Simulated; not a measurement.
```cif
data_structure
_symmetry_space_group_name_H-M 'P 1'
_symmetry_Int_Tables_number 1
_cell_length_a 3.1743
_cell_length_b 3.1743
_cell_length_c 3.1743
_cell_angle_alpha 90.000
_cell_angle_beta 90.000
_cell_angle_gamma 90.000
_cell_volume 31.98
loop_
_atom_site_label
_atom_site_type_symbol
_atom_site_fract_x
_atom_site_fract_y
_atom_site_fract_z
_atom_site_occupancy
Mg1 Mg 0.00000 0.00000 0.96092 1
Rh1 Rh 0.50000 0.50000 0.50923 1
```

Space group P4mm; changed on purpose from its base cell (mode 4 frozen in at -0.122 Å, equal normal strain along x, y and z +0.0167); not relaxed (largest force 0.7 eV/Å); computed pressure about −4 GPa in this cell; computed without spin polarisation.

All numbers below come from DFT PBE, scalar-relativistic, plane waves, PAW.

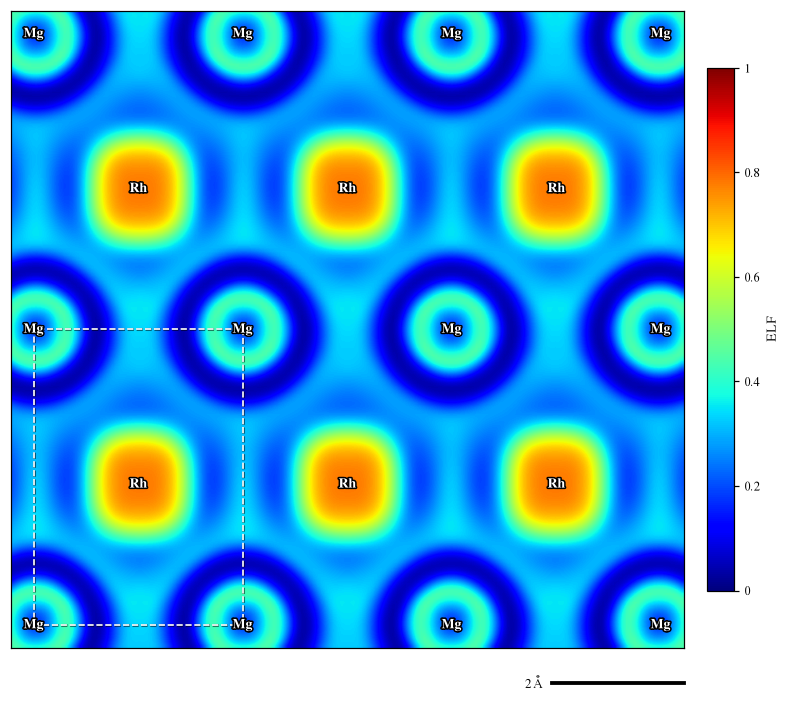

MgRh. Electron localisation function on the (101) plane of the conventional cell.

Core electrons are frozen (PAW), and the valence fields are smoothed inside the atomic spheres.

> What do the fields say about this system?

The plane passes through Mg and Rh nuclei.
Mg–Rh (2.66 Å): the ELF is about 0.30 at the midpoint.
Mg–Rh (2.84 Å): the ELF is about 0.30 at the midpoint; no localised pair shows between them.
The features right at Rh lie inside the PAW spheres, where the map follows smoothed inner orbitals and isn't to be read closely.

> Metal or insulator at this level of theory?

It is metallic or semimetallic at this level of theory: no gap opens.

Timing: the PBE single point behind this (2 atoms in its input) took 36 s of wall time on one thread of Arm Neoverse N1, with a peak memory of 0.47 GiB. The command was `dft run input.yaml --threads 1 --pin off --max-ram 2048MiB --backend cpu --events-out ev --progress --plain --runs-dir out`. The host was shared with other jobs. The program was a development build.
